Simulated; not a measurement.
The site moment computed for FeGe, space group C2/m.

Level of theory: PBEsol; plane-wave spin-polarised DFT, collinear, default PAW files, self-consistent single point. Run with cutoff 420 eV, 10×10×8 k-mesh, Fermi-Dirac occupations, smearing width 0.1 eV, search for lower states off, initial order antiferro ++--, supercell matrix ([1, 0, 0], [0, 1, 0], [0, 0, 1]), start orbitals atoms, PAW set soft 2, starting moments 2.8 2.8 -2.8 -2.8 0 0 0 0 μB. The run is spin-polarised, with a total moment of -1.46 μB a cell. The program's warnings: seeded moment not kept. Functional: PBEsol. The state is ferrimagnetic and need not be the lowest. Moments collapse or turn in other orders of this system. The cell is a computed entry of a database, at its computed volume; whether it is the phase that this substance takes at low temperature was not checked, so the results belong to this structure alone. The program's own search for lower states was off in the run that this rests on.

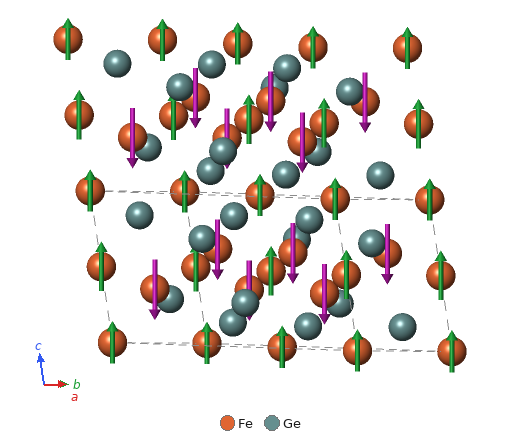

Site moment as arrows, the longest 1.86 μB. Up and down stand for the sign. Arrows give size and sign along the axis of quantisation, drawn up and down the page. The two directions have two colours. 1×1×2 conventional cells are drawn. Some periodic images of atoms are drawn too.

Read off the main features.

The site moments add up to -1.46 μB, as the cell's moment does. Symmetry leaves 5 kinds of site among the 8 atoms, and equivalent atoms carry values of equal size. Of the site moment by atom, the largest in size is -1.86 μB, on Fe3.

Measured cost: 99 s on 4 threads of Arm Neoverse V2, shared host (SCF, PBEsol, spin-polarised, FeGe, 8 atoms, k-mesh 10×10×8, cutoff 420 eV).

[Hosts, paths, dates, database ids (printed as entryN), source tags and the programs' standing remarks are cut or masked in the printed files.]

[Where a cell is said to come from a database of computed structures, the database is the Materials Project.]
